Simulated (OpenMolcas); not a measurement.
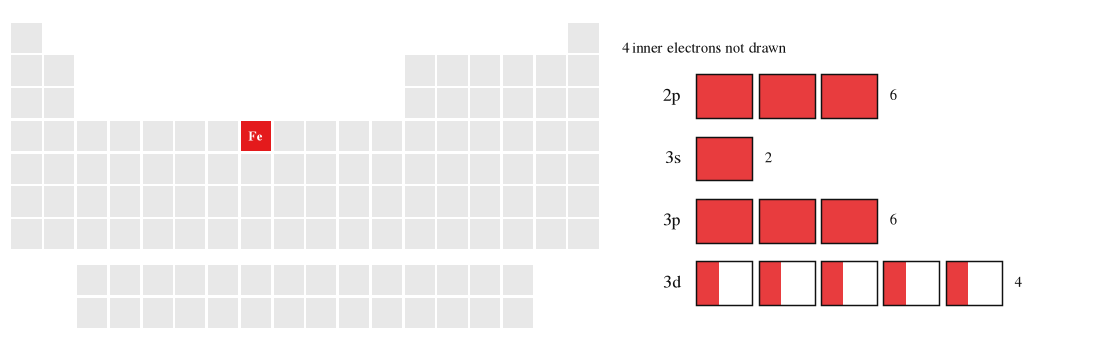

Left, the place of iron in the periodic table; right, the outer shells of the leading configuration of the lowest level: a box for each of the 2l + 1 orbitals, shaded by the share of the shell that is filled, with the electron count at the right.

## Multiconfigurational calculation for Fe⁴⁺ (part 1 of 2)

System: Fe⁴⁺, among 6 point charges of −2 e at 1.95 Å, octahedron (Oh), whose field is part of the energies.
Method: state-averaged CASSCF, active space 4 electrons in the shell 3d, basis ANO-RCC-VDZP, DKH2 scalar Hamiltonian, spin-orbit coupling by RASSI with atomic mean-field integrals (OpenMolcas).

**Input**
```
&GATEWAY
Coord
1

Fe 0.0 0.0 0.0
Basis=ANO-RCC-VDZP
Group=XYZ
NoMove
AngMom=0.0 0.0 0.0
AMFI
XField
3 Angstrom 0
1.950000 0.000000 0.000000 -2.000000
0.000000 1.950000 0.000000 -2.000000
0.000000 0.000000 1.950000 -2.000000
&SEWARD
&RASSCF
FileOrb=start.orb
Symmetry=1
Spin=5
nActEl=4 0 0
Inactive=3 6
Ras2=5 0
CIRoot=5 5 1
SDav=5
CIMx=300
Iter=120 100
PrWF=0.3
OrbListing=Nothing
MaxOrb=0
>>> COPY $Project.JobIph JOB001
&RASSCF
FileOrb=start.orb
Symmetry=1
Spin=3
nActEl=4 0 0
Inactive=3 6
Ras2=5 0
CIRoot=45 45 1
SDav=45
CIMx=300
Iter=120 100
PrWF=0.3
OrbListing=Nothing
MaxOrb=0
>>> COPY $Project.JobIph JOB002
&RASSCF
FileOrb=start.orb
Symmetry=1
Spin=1
nActEl=4 0 0
Inactive=3 6
Ras2=5 0
CIRoot=50 50 1
SDav=50
CIMx=300
Iter=120 100
PrWF=0.3
OrbListing=Nothing
MaxOrb=0
>>> COPY $Project.JobIph JOB003
&RASSI
NrOfJobIphs=3 5 45 50
1 2 3 4 5
1 2 3 4 5 6 7 8 9 10 11 12 13 14 15 16 17 18 19 20 21 22 23 24 25 26 27
28 29 30 31 32 33 34 35 36 37 38 39 40 41 42 43 44 45
1 2 3 4 5 6 7 8 9 10 11 12 13 14 15 16 17 18 19 20 21 22 23 24 25 26 27
28 29 30 31 32 33 34 35 36 37 38 39 40 41 42 43 44 45 46 47 48 49 50
IphNames
JOB001
JOB002
JOB003
EJob
SpinOrbit
DIPRint=1.0
SOCoupling=1000.0
Subsets=2
Property=9
'ANGMOM' 1 'ANGMOM' 2 'ANGMOM' 3 'MLTPL  1' 1 'MLTPL  1' 2 'MLTPL  1' 3
'AMFI' 1 'AMFI' 2 'AMFI' 3
SOProperty=3
'ANGMOM' 1 'ANGMOM' 2 'ANGMOM' 3
```

The file start.orb holds starting orbitals from an earlier step. A driver script formed the levels outside the program, from RASSI's spin-orbit matrix and the active-space energies, averaged over the components of each term or state.

Launched with:
```bash
OMP_NUM_THREADS=1 MOLCAS_MEM=1689 MOLCAS_PROJECT=a pymolcas a.inp > a.log  # once for each step of the input, in one work folder
```

**The program's output (extracts)**
```
--- SEWARD ---
Basis set label: FE.ANO-RCC...5S4P2D1F.

      Electronic valence basis set:
      ------------------
      Associated Effective Charge  26.000000 au
      Associated Actual Charge     26.000000 au
      Nuclear Model: Point charge

      Shell  nPrim  nBasis  Cartesian Spherical Contaminant
         s      21       5        X
         p      15       4        X
         d      10       2                 X
         f       6       1                 X
                  Relativistic Douglas-Kroll-Hess integrals:
                    - DKH order of Hamiltonian: 2
                    - DKH order of Properties : 0
                  Atomic mean-field integrals
--- RASSCF ---
Wave function specifications:
      -----------------------------

      Number of closed shell electrons          18
      Number of electrons in active shells       4
      Max number of holes in RAS1 space          0
      Max nr of electrons in RAS3 space          0
      Number of inactive orbitals                9
      Number of active orbitals                  5
      Number of secondary orbitals              20
      Spin quantum number                      2.0
      State symmetry                             1
Orbital specifications:
      -----------------------

      Symmetry species                           1   2
                                                ag  au
      Frozen orbitals                            0   0
      Inactive orbitals                          3   6
      Active orbitals                            5   0
      RAS1 orbitals                              0   0
      RAS2 orbitals                              5   0
      RAS3 orbitals                              0   0
      Secondary orbitals                         7  13
      Deleted orbitals                           0   0
      Number of basis functions                 15  19
      Number of CSFs                             5
      Number of root(s) required                 5
      Iter CI   SX   CI       RASSCF       Energy    max ROT     max BLB   max BLB  Level Ln srch  Step   QN
          iter iter root      energy       change     param      element    value   shift minimum  type update
 Nr of preliminary CI iterations:   1
      Total energies have been shifted. Add                -1000.00 au
        1   1    5    0  -279.94063410    0.00E+00  -2.38E-01*   4  10 2 -6.49E-01*  0.00   0.00    SX    NO
        2   1    5    0  -280.50794402   -5.67E-01* -2.43E-02    6  12 2  2.38E-01*  0.11   0.00    SX    NO
        3   1    4    0  -280.52462204   -1.67E-02* -1.95E-02    6  12 2 -2.97E-02*  0.03   0.00    SX    NO
        4   1    4    0  -280.52601097   -1.39E-03*  7.61E-03    5  11 2  2.02E-02*  0.07   0.00    SX    NO
        5   1    4    0  -280.52627495   -2.64E-04* -2.35E-03    6  12 2 -8.12E-03*  0.05   0.70    QN   YES
        6   1    3    0  -280.52633532   -6.04E-05* -2.07E-05    3  12 2  4.91E-05   0.06   1.01    QN   YES
        7   1    2    0  -280.52633532   -3.35E-09  -7.12E-07    5  11 2  3.43E-06   0.06   1.03    QN   YES
      Convergence after  7 iterations
        8   1    2    0  -280.52633532   -1.14E-11  -7.12E-07    6  12 2  2.51E-07   0.06   1.03    QN   YES
      Natural orbitals and occupation numbers for root  1
      sym 1:   1.000000   1.000000   0.000000   1.000000   1.000000
      Natural orbitals and occupation numbers for root  2
      sym 1:   1.000000   1.000000   1.000000   1.000000  -0.000000
      Natural orbitals and occupation numbers for root  3
      sym 1:   1.000000   0.000000   1.000000   1.000000   1.000000
::    RASSCF root number  1 Total energy:  -1280.53285441
::    RASSCF root number  2 Total energy:  -1280.53285441
::    RASSCF root number  3 Total energy:  -1280.52198926
::    RASSCF root number  4 Total energy:  -1280.52198926
::    RASSCF root number  5 Total energy:  -1280.52198926
--- RASSCF ---
Wave function specifications:
      -----------------------------

      Number of closed shell electrons          18
      Number of electrons in active shells       4
      Max number of holes in RAS1 space          0
      Max nr of electrons in RAS3 space          0
      Number of inactive orbitals                9
      Number of active orbitals                  5
      Number of secondary orbitals              20
      Spin quantum number                      1.0
      State symmetry                             1
Orbital specifications:
      -----------------------

      Symmetry species                           1   2
                                                ag  au
      Frozen orbitals                            0   0
      Inactive orbitals                          3   6
      Active orbitals                            5   0
      RAS1 orbitals                              0   0
      RAS2 orbitals                              5   0
      RAS3 orbitals                              0   0
      Secondary orbitals                         7  13
      Deleted orbitals                           0   0
      Number of basis functions                 15  19
      Number of CSFs                            45
      Number of root(s) required                45
      Iter CI   SX   CI       RASSCF       Energy    max ROT     max BLB   max BLB  Level Ln srch  Step   QN
          iter iter root      energy       change     param      element    value   shift minimum  type update
 Nr of preliminary CI iterations:   1
      Total energies have been shifted. Add                -1000.00 au
        1   1    3    0  -280.33930653    0.00E+00   1.46E-02    4  11 1 -1.72E-02*  0.05   0.00    SX    NO
        2   1    4    0  -280.34015859   -8.52E-04*  4.13E-03    5  10 2 -1.38E-02*  0.03   0.00    SX    NO
        3   1    4    0  -280.34025005   -9.15E-05*  2.04E-03    5  10 2  4.70E-03*  0.04   0.00    SX    NO
        4   1    4    0  -280.34026720   -1.72E-05*  8.70E-04    5  10 2 -2.19E-03*  0.04   0.00    SX    NO
        5   1    4    0  -280.34027047   -3.27E-06* -2.67E-04    5  10 2  9.48E-04*  0.04   0.69    QN   YES
        6   1    2    0  -280.34027125   -7.80E-07* -6.40E-07    4  11 1 -9.78E-07   0.04   1.00    QN   YES
        7   1    2    0  -280.34027125   -5.46E-12  -2.32E-08    4   8 2  1.06E-07   0.04   1.01    QN   YES
      Convergence after  7 iterations
        8   1    2    0  -280.34027125    4.09E-12  -2.32E-08    5   7 2  7.78E-09   0.04   1.01    QN   YES
      Natural orbitals and occupation numbers for root  1
      sym 1:   0.994561   1.490748   0.994699   0.171654   0.348337
      Natural orbitals and occupation numbers for root  2
      sym 1:   1.491689   0.995463   0.993624   0.345325   0.173898
      Natural orbitals and occupation numbers for root  3
      sym 1:   0.993653   0.995422   1.491761   0.345089   0.174076
::    RASSCF root number  1 Total energy:  -1280.41447104
::    RASSCF root number  2 Total energy:  -1280.41447104
::    RASSCF root number  3 Total energy:  -1280.41447104
::    RASSCF root number  4 Total energy:  -1280.40969735
::    RASSCF root number  5 Total energy:  -1280.40969735
::    RASSCF root number  6 Total energy:  -1280.40395851
::    RASSCF root number  7 Total energy:  -1280.40395851
::    RASSCF root number  8 Total energy:  -1280.40395851
::    RASSCF root number  9 Total energy:  -1280.40314861
::    RASSCF root number 10 Total energy:  -1280.40314861
::    RASSCF root number 11 Total energy:  -1280.40314861
::    RASSCF root number 12 Total energy:  -1280.39264074
::    RASSCF root number 13 Total energy:  -1280.39264074
::    RASSCF root number 14 Total energy:  -1280.39264074
::    RASSCF root number 15 Total energy:  -1280.39168811
::    RASSCF root number 16 Total energy:  -1280.38671740
::    RASSCF root number 17 Total energy:  -1280.38671740
::    RASSCF root number 18 Total energy:  -1280.38671740
::    RASSCF root number 19 Total energy:  -1280.38024167
::    RASSCF root number 20 Total energy:  -1280.37721320
::    RASSCF root number 21 Total energy:  -1280.37721320
::    RASSCF root number 22 Total energy:  -1280.37721320
::    RASSCF root number 23 Total energy:  -1280.37423189
::    RASSCF root number 24 Total energy:  -1280.37423189
::    RASSCF root number 25 Total energy:  -1280.37402230
::    RASSCF root number 26 Total energy:  -1280.37402230
::    RASSCF root number 27 Total energy:  -1280.37402230
::    RASSCF root number 28 Total energy:  -1280.36554871
::    RASSCF root number 29 Total energy:  -1280.36554871
::    RASSCF root number 30 Total energy:  -1280.36554871
--- RASSCF ---
Wave function specifications:
      -----------------------------

      Number of closed shell electrons          18
      Number of electrons in active shells       4
      Max number of holes in RAS1 space          0
      Max nr of electrons in RAS3 space          0
      Number of inactive orbitals                9
      Number of active orbitals                  5
      Number of secondary orbitals              20
      Spin quantum number                      0.0
      State symmetry                             1
Orbital specifications:
      -----------------------

      Symmetry species                           1   2
                                                ag  au
      Frozen orbitals                            0   0
      Inactive orbitals                          3   6
      Active orbitals                            5   0
      RAS1 orbitals                              0   0
      RAS2 orbitals                              5   0
      RAS3 orbitals                              0   0
      Secondary orbitals                         7  13
      Deleted orbitals                           0   0
      Number of basis functions                 15  19
      Number of CSFs                            50
      Number of root(s) required                50
      Iter CI   SX   CI       RASSCF       Energy    max ROT     max BLB   max BLB  Level Ln srch  Step   QN
          iter iter root      energy       change     param      element    value   shift minimum  type update
 Nr of preliminary CI iterations:   1
      Total energies have been shifted. Add                -1000.00 au
        1   1    3    0  -280.24772907    0.00E+00   6.96E-03    5  12 1 -8.21E-03*  0.04   0.00    SX    NO
        2   1    4    0  -280.24794965   -2.21E-04* -1.99E-03    6  10 2 -7.11E-03*  0.03   0.00    SX    NO
        3   1    4    0  -280.24797386   -2.42E-05* -9.89E-04    6  10 2  2.43E-03*  0.03   0.00    SX    NO
        4   1    4    0  -280.24797840   -4.55E-06*  4.23E-04    6  10 2 -1.14E-03*  0.03   0.00    SX    NO
        5   1    4    0  -280.24797928   -8.77E-07* -1.30E-04    6  10 2  4.96E-04*  0.03   0.69    QN   YES
        6   1    2    0  -280.24797949   -2.12E-07*  2.13E-07    1  11 2 -3.43E-07   0.03   1.00    QN   YES
        7   1    2    0  -280.24797949   -2.27E-13  -1.27E-08    6  10 2 -5.14E-08   0.03   2.50    QN   YES
      Convergence after  7 iterations
        8   1    2    0  -280.24797949    1.14E-12  -1.27E-08    6   7 2  1.58E-09   0.03   2.50    QN   YES
      Natural orbitals and occupation numbers for root  1
      sym 1:   0.899873   1.112091   1.365041   0.353047   0.269949
      Natural orbitals and occupation numbers for root  2
      sym 1:   1.351463   1.139245   0.886295   0.269949   0.353047
      Natural orbitals and occupation numbers for root  3
      sym 1:   1.599486   1.128970   0.849374   0.251296   0.170874
::    RASSCF root number  1 Total energy:  -1280.35432851
::    RASSCF root number  2 Total energy:  -1280.35432851
::    RASSCF root number  3 Total energy:  -1280.35402177
::    RASSCF root number  4 Total energy:  -1280.35402177
::    RASSCF root number  5 Total energy:  -1280.35402177
::    RASSCF root number  6 Total energy:  -1280.34908054
::    RASSCF root number  7 Total energy:  -1280.34499428
::    RASSCF root number  8 Total energy:  -1280.34499428
::    RASSCF root number  9 Total energy:  -1280.34499428
::    RASSCF root number 10 Total energy:  -1280.34442879
::    RASSCF root number 11 Total energy:  -1280.34350353
::    RASSCF root number 12 Total energy:  -1280.34350353
::    RASSCF root number 13 Total energy:  -1280.34350353
::    RASSCF root number 14 Total energy:  -1280.33740842
::    RASSCF root number 15 Total energy:  -1280.33740842
::    RASSCF root number 16 Total energy:  -1280.33740842
::    RASSCF root number 17 Total energy:  -1280.33144969
::    RASSCF root number 18 Total energy:  -1280.33144969
::    RASSCF root number 19 Total energy:  -1280.32352819
::    RASSCF root number 20 Total energy:  -1280.32352819
::    RASSCF root number 21 Total energy:  -1280.32352819
::    RASSCF root number 22 Total energy:  -1280.32067120
::    RASSCF root number 23 Total energy:  -1280.29742927
::    RASSCF root number 24 Total energy:  -1280.29494284
::    RASSCF root number 25 Total energy:  -1280.29494284
::    RASSCF root number 26 Total energy:  -1280.28179234
::    RASSCF root number 27 Total energy:  -1280.28179234
::    RASSCF root number 28 Total energy:  -1280.28179234
::    RASSCF root number 29 Total energy:  -1280.25054886
::    RASSCF root number 30 Total energy:  -1280.25054886
```

(Continued in part 2.) Outcome of the run: converged.

The OpenMolcas run behind this needed 29 s of wall time on one thread (processor not recorded).
